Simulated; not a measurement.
# CH7B2N: single points with varied inputs

How do the results and run time of CH7B2N respond when the settings are drawn wide?

Program: an electronic-structure code, Gaussian basis. Level of theory: the settings change from run to run. These are calculated values, not measurements.

## Step 1: The molecule

The structure was relaxed beforehand with PBE0-D4 in a triple-zeta def2 set.

SMILES `BCBN`, 11 atoms, charge 0, spin multiplicity 1.

Atoms are counted from 1 here; the program's logs count them from 0.

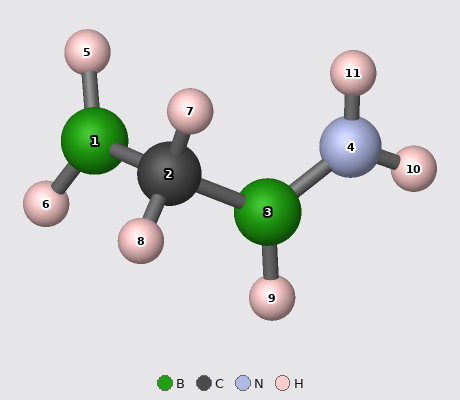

The geometry (boron green, carbon dark grey, nitrogen light blue, hydrogen pink); atoms are numbered from 1 in the order of the file.

## Step 2: B2GP-PLYP/def2-mTZVPP

Options: finite nuclei, high accuracy.

Contents of in.yaml:

```yaml
crystal:
  periodic: [false, false, false]
  atoms:
    - {symbol: B, position_ang: [-0.946451, 1.349166, 0.058867]}
    - {symbol: C, position_ang: [-0.443196, 0.142331, 0.871289]}
    - {symbol: B, position_ang: [0.061026, -0.859902, -0.252721]}
    - {symbol: N, position_ang: [1.397953, -0.901524, -0.631760]}
    - {symbol: H, position_ang: [-0.250549, 2.311409, -0.110926]}
    - {symbol: H, position_ang: [-2.015741, 1.322895, -0.482636]}
    - {symbol: H, position_ang: [0.370411, 0.382422, 1.560058]}
    - {symbol: H, position_ang: [-1.260823, -0.369945, 1.388176]}
    - {symbol: H, position_ang: [-0.702153, -1.586991, -0.822956]}
    - {symbol: H, position_ang: [1.746366, -1.527078, -1.337336]}
    - {symbol: H, position_ang: [2.108557, -0.319784, -0.219455]}
basis:
  gaussian: {orbitals: def2-mTZVPP, nuclear_model: gaussian}
hamiltonian: {xc: {name: B2GP-PLYP}}
accuracy: high
```

Run with:

```
$ dft run in.yaml --threads 2 --pin off --events-out ev --progress --plain --max-ram 4352MiB
```

Output:

```text
Functional definition: B2GP-PLYP
  name "B2GP-PLYP"
  cite "Karton, Tarnopolsky, Lamère, Schatz & Martin, J. Phys. Chem. A 112, 12868 (2008) doi:10.1021/jp801805p"
  cite "Becke, Phys. Rev. A 38, 3098 (1988) doi:10.1103/PhysRevA.38.3098"
  cite "Lee, Yang & Parr, Phys. Rev. B 37, 785 (1988) doi:10.1103/PhysRevB.37.785"
  parameter a = 0.65
  parameter c = 0.36
  exchange = (1 - a)*b88_x + a*exact_x
  correlation = (1 - c)*lyp_c + c*(mp2_os + mp2_ss)
2619 factors; integrals over basis functions are off by at most 4.3e-9 eV
mean field evaluation 1: about -3979.6324 eV, gradient 4.8e1 eV
mean field evaluation 2: about -3979.6309 eV, gradient 4.8e1 eV
mean field evaluation 4: about -3984.5130 eV, gradient 3.4e0 eV
mean field evaluation 8: about -3984.5423 eV, gradient 1.8e-1 eV
mean field evaluation 16: about -3984.5425 eV, gradient 5.6e-5 eV
mean field -3984.54246953 eV, -146.4292349354 hartree, gradient 5.4e-8 eV, S^2 0.000000; 0 other end points of the search recorded, 0 dependent functions left out
4 core orbitals not correlated: weight in the atoms' cores, before any rotation towards them, 1.000 or more for the frozen orbitals, at most 0.000 for the correlated occupied ones
reference -3984.54249082 eV, -146.4292357176 hartree; 11, 11 occupied and 101, 101 virtual orbitals, 2619 factors
second order -16.20946133 eV of doubles, -0.00000000 eV of singles
Total energy: -3990.37789690 eV, -146.6436829357 hartree
```

Run time: 7.5 s. Hardware: 2 threads of Arm Neoverse V1, shared host; peak memory 0.41 GiB.

## Step 3: B2PLYP/def2-mTZVP

Options: a point charge of 0.50 e beside it.

in.yaml, as its differences from that of step 2:

```diff
@@ -15,4 +15,4 @@
 basis:
-  gaussian: {orbitals: def2-mTZVPP, nuclear_model: gaussian}
-hamiltonian: {xc: {name: B2GP-PLYP}}
-accuracy: high
+  gaussian: {orbitals: def2-mTZVP, point_charges: [{charge: 0.50, position_ang: [5.780, -0.865, -0.948]}]}
+hamiltonian: {xc: {name: B2PLYP}}
+output: {forces: true}
```

Launched as before.

Output:

```text
Functional definition: B2PLYP
  name "B2PLYP"
  cite "Grimme, J. Chem. Phys. 124, 034108 (2006) doi:10.1063/1.2148954"
  cite "Becke, Phys. Rev. A 38, 3098 (1988) doi:10.1103/PhysRevA.38.3098"
  cite "Lee, Yang & Parr, Phys. Rev. B 37, 785 (1988) doi:10.1103/PhysRevB.37.785"
  parameter a = 0.53
  parameter c = 0.27
  exchange = (1 - a)*b88_x + a*exact_x
  correlation = (1 - c)*lyp_c + c*(mp2_os + mp2_ss)
936 factors; integrals over basis functions are off by at most 1.0e-3 eV
mean field evaluation 1: about -3979.6850 eV, gradient 5.7e1 eV
mean field evaluation 2: about -3979.6790 eV, gradient 5.7e1 eV
mean field evaluation 4: about -3986.3161 eV, gradient 4.6e0 eV
mean field evaluation 8: about -3986.3621 eV, gradient 2.2e-1 eV
mean field evaluation 16: about -3986.3623 eV, gradient 5.0e-5 eV
mean field -3986.36230747 eV, -146.4961127462 hartree, gradient 3.1e-6 eV, S^2 0.000000; 0 other end points of the search recorded, 0 dependent functions left out
4 core orbitals not correlated: weight in the atoms' cores, before any rotation towards them, 1.000 or more for the frozen orbitals, at most 0.000 for the correlated occupied ones
reference -3986.36247794 eV, -146.4961190109 hartree; 11, 11 occupied and 82, 82 virtual orbitals, 936 factors
second order -15.54666257 eV of doubles, -0.00000000 eV of singles
the calculation of the forces begins
Total energy: -3990.56007684 eV, -146.6503779250 hartree
Atom 0 at    -0.946451     1.349166     0.058867 Å, force    -0.179549     0.319342    -0.128373 eV/Å
Atom 1 at    -0.443196     0.142331     0.871289 Å, force     0.057140    -0.172752    -0.050045 eV/Å
Atom 2 at     0.061026    -0.859902    -0.252721 Å, force    -0.518284    -0.139235     0.071841 eV/Å
Atom 3 at     1.397953    -0.901524    -0.631760 Å, force     0.292174    -0.048607    -0.079698 eV/Å
Atom 4 at    -0.250549     2.311409    -0.110926 Å, force    -0.103191    -0.158968     0.014895 eV/Å
Atom 5 at    -2.015741     1.322895    -0.482636 Å, force     0.207787     0.007932     0.092064 eV/Å
Atom 6 at     0.370411     0.382422     1.560058 Å, force    -0.086414    -0.005415     0.022556 eV/Å
Atom 7 at    -1.260823    -0.369945     1.388176 Å, force     0.085623     0.065748     0.028941 eV/Å
Atom 8 at    -0.702153    -1.586991    -0.822956 Å, force     0.164794     0.118823     0.080108 eV/Å
Atom 9 at     1.746366    -1.527078    -1.337336 Å, force     0.001519    -0.094997    -0.135336 eV/Å
Atom 10 at     2.108557    -0.319784    -0.219455 Å, force     0.034646     0.110427     0.085126 eV/Å
Dipole moment:     0.300961    -0.138179     0.013370 e Å
```

Wall time 4.9 s (2 threads of Arm Neoverse V1, shared host).

Largest force 0.541 eV/Å, dipole 1.59 D.

## Step 4: RPA/aug-pcseg-2

This run has a grid of angular degree 11, a point charge of 0.50 e beside it, correlated electrons set to outside_noble_gas.

in.yaml, as its differences from that of step 3:

```diff
@@ -15,4 +15,4 @@
 basis:
-  gaussian: {orbitals: def2-mTZVP, point_charges: [{charge: 0.50, position_ang: [5.780, -0.865, -0.948]}]}
-hamiltonian: {xc: {name: B2PLYP}}
-output: {forces: true}
+  gaussian: {orbitals: aug-pcseg-2, final_grid: {core_spheres: 5, valence_spheres: 4, degree: 11}, point_charges: [{charge: 0.50, position_ang: [4.638, 0.048, 0.661]}]}
+hamiltonian: {xc: {name: PBE0}}
+correlation: {method: rpa, electrons: outside_noble_gas}
```

Same command.

Output:

```text
Functional definition: PBE0
  name "PBE0"
  cite "Adamo & Barone, J. Chem. Phys. 110, 6158 (1999) doi:10.1063/1.478522"
  cite "Perdew, Burke & Ernzerhof, Phys. Rev. Lett. 77, 3865 (1996) doi:10.1103/PhysRevLett.77.3865"
  parent pbe
  parameter a = 0.25
  parameter kappa = 0.804
  parameter beta = 0.06672455060314922
  exchange = (1 - a)*pbe_x(kappa = kappa, mu = beta*pi^2/3) + a*exact_x
  correlation = pbe_c(beta = beta)
2067 factors; integrals over basis functions are off by at most 7.2e-4 eV
mean field evaluation 1: about -3979.1425 eV, gradient 7.3e1 eV
mean field evaluation 2: about -3979.1248 eV, gradient 7.3e1 eV
mean field evaluation 4: about -3990.4208 eV, gradient 1.1e1 eV
mean field evaluation 8: about -3990.6806 eV, gradient 3.7e-1 eV
mean field evaluation 16: about -3990.6809 eV, gradient 6.9e-5 eV
mean field -3990.68092252 eV, -146.6548189220 hartree, gradient 1.9e-6 eV, S^2 0.000000; 0 other end points of the search recorded, 0 dependent functions left out
4 core orbitals not correlated: weight in the atoms' cores, before any rotation towards them, 1.000 or more for the frozen orbitals, at most 0.000 for the correlated occupied ones
reference -3967.97115154 eV, -145.8202502315 hartree; 11, 11 occupied and 330, 330 virtual orbitals, 2067 factors
Total energy: -3993.55244381 eV, -146.7603453829 hartree
```

Run time: 20 s. Hardware: 2 threads of Arm Neoverse V1, shared host; peak memory 1.5 GiB.

## Step 5: revPBE0/cc-pVTZ-DK

in.yaml, as its differences from that of step 4:

```diff
@@ -15,4 +15,3 @@
 basis:
-  gaussian: {orbitals: aug-pcseg-2, final_grid: {core_spheres: 5, valence_spheres: 4, degree: 11}, point_charges: [{charge: 0.50, position_ang: [4.638, 0.048, 0.661]}]}
-hamiltonian: {xc: {name: PBE0}}
-correlation: {method: rpa, electrons: outside_noble_gas}
+  gaussian: {orbitals: cc-pVTZ-DK}
+hamiltonian: {xc: {name: revPBE0}}
```

Same command.

Output:

```text
Functional definition: revPBE0
  name "revPBE0"
  cite "Zhang & Yang, Phys. Rev. Lett. 80, 890 (1998) doi:10.1103/PhysRevLett.80.890"
  cite "Adamo & Barone, J. Chem. Phys. 110, 6158 (1999) doi:10.1063/1.478522"
  cite "Perdew, Burke & Ernzerhof, Phys. Rev. Lett. 77, 3865 (1996) doi:10.1103/PhysRevLett.77.3865"
  parameter a = 0.25
  parameter kappa = 1.245
  parameter beta = 0.06672455060314922
  exchange = (1 - a)*pbe_x(kappa = kappa, mu = beta*pi^2/3) + a*exact_x
  correlation = pbe_c(beta = beta)
1198 factors; their error is unknown
mean field evaluation 1: about -3987.2228 eV, gradient 6.5e1 eV
mean field evaluation 2: about -3982.3961 eV, gradient 7.7e1 eV
mean field evaluation 4: about -3995.8439 eV, gradient 4.3e0 eV
mean field evaluation 8: about -3995.8863 eV, gradient 3.8e-2 eV
mean field evaluation 16: about -3995.8729 eV, gradient 1.8e-5 eV
mean field -3995.87286914 eV, -146.8456194409 hartree, gradient 1.8e-5 eV, S^2 0.000000; 0 other end points of the search recorded, 0 dependent functions left out
reference -3995.87290832 eV, -146.8456208807 hartree; 15, 15 occupied and 203, 203 virtual orbitals, 1198 factors
Total energy: -3995.87290832 eV, -146.8456208807 hartree
Relativity: scalar
```

It took 2.8 s on 2 threads of Arm Neoverse V1, shared host; peak memory 0.33 GiB.

## Step 6: r2SCAN0/def2-TZVPD

Set apart from the defaults: relativity set to none.

in.yaml, as its differences from that of step 5:

```diff
@@ -15,3 +15,3 @@
 basis:
-  gaussian: {orbitals: cc-pVTZ-DK}
-hamiltonian: {xc: {name: revPBE0}}
+  gaussian: {orbitals: def2-TZVPD}
+hamiltonian: {xc: {name: r2SCAN0}, pseudopotentials: {relativity: none}}
```

The command is unchanged.

Output:

```text
Functional definition: r2SCAN0
  name "r2SCAN0"
  cite "Bursch, Neugebauer, Ehlert & Grimme, J. Chem. Phys. 156, 134105 (2022) doi:10.1063/5.0086040"
  cite "Furness, Kaplan, Ning, Perdew & Sun, J. Phys. Chem. Lett. 11, 8208 (2020) doi:10.1021/acs.jpclett.0c02405"
  cite "Furness, Kaplan, Ning, Perdew & Sun, J. Phys. Chem. Lett. 11, 9248 (2020) doi:10.1021/acs.jpclett.0c03077"
  parent r2scan
  parameter a = 0.25
  parameter k0 = 0.174
  parameter k1 = 0.065
  parameter a1 = 4.9479
  exchange = (1 - a)*r2scan_x(k0 = k0, k1 = k1, a1 = a1) + a*exact_x
  correlation = r2scan_c
1040 factors; their error is unknown
mean field evaluation 1: about -3984.3692 eV, gradient 6.5e1 eV
mean field evaluation 2: about -3981.3116 eV, gradient 7.2e1 eV
mean field evaluation 4: about -3993.0989 eV, gradient 3.7e0 eV
mean field evaluation 8: about -3993.1334 eV, gradient 3.3e-2 eV
mean field evaluation 16: about -3993.1225 eV, gradient 2.7e-5 eV
mean field -3993.12253364 eV, -146.7445464758 hartree, gradient 2.7e-5 eV, S^2 0.000000; 0 other end points of the search recorded, 0 dependent functions left out
reference -3993.12254738 eV, -146.7445469805 hartree; 15, 15 occupied and 196, 196 virtual orbitals, 1040 factors
Total energy: -3993.12254738 eV, -146.7445469805 hartree
```

Wall time 5.5 s (2 threads of Arm Neoverse V1, shared host); peak memory 0.33 GiB.

[end of part 1 of 2]
